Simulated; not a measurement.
# Thermal conductivity of cubic BN

BN (space group F4̄3m, No. 216), a = 3.580 Å. LDA force constants from the program, at the computed lattice constants; third-order terms from a 4 × 4 × 4 supercell, between atoms up to 4.8 Å apart, 29 × 29 × 29 phonon wavevectors.

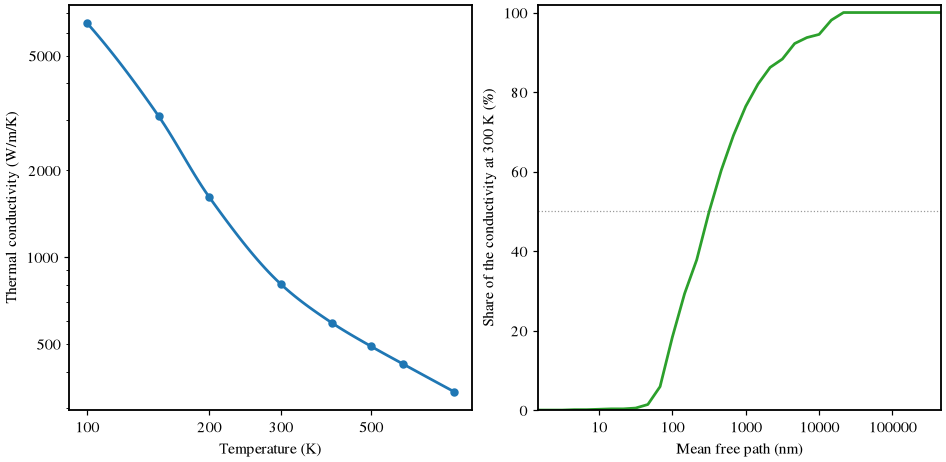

At 300 K the lattice conducts 810 W/m/K. From 300 K up the conductivity falls as T to the power −0.87, near but not exactly 1/T. Half of the heat at 300 K is carried by phonons with mean free paths under 320 nm. A film or grain of 300 nm would therefore conduct clearly worse than the bulk. Steps at the longest paths come from the finite mesh of wavevectors. Heat carried by coherences between modes is counted too, which can flatten the curve where phonons are strongly damped. Three-phonon scattering and scattering by natural isotopes are included in the relaxation-time approximation, which counts normal processes as resistive and so tends to lie low. Four-phonon processes, which would lower the values, aren't included, nor are surfaces and defects, which limit real samples at low temperature.

The run (finite-displacement phonons and thermal conductivity, LDA, BN, 2 atoms in the unit cell, k-mesh 12×12×12, cutoff 420 eV, supercell 4×4×4, third-order supercell 4×4×4, dense mesh 29×29×29) took 10 min on 1 × NVIDIA GB200 (shared by up to 2 runs) with 18 threads of Arm Neoverse V2, shared host.
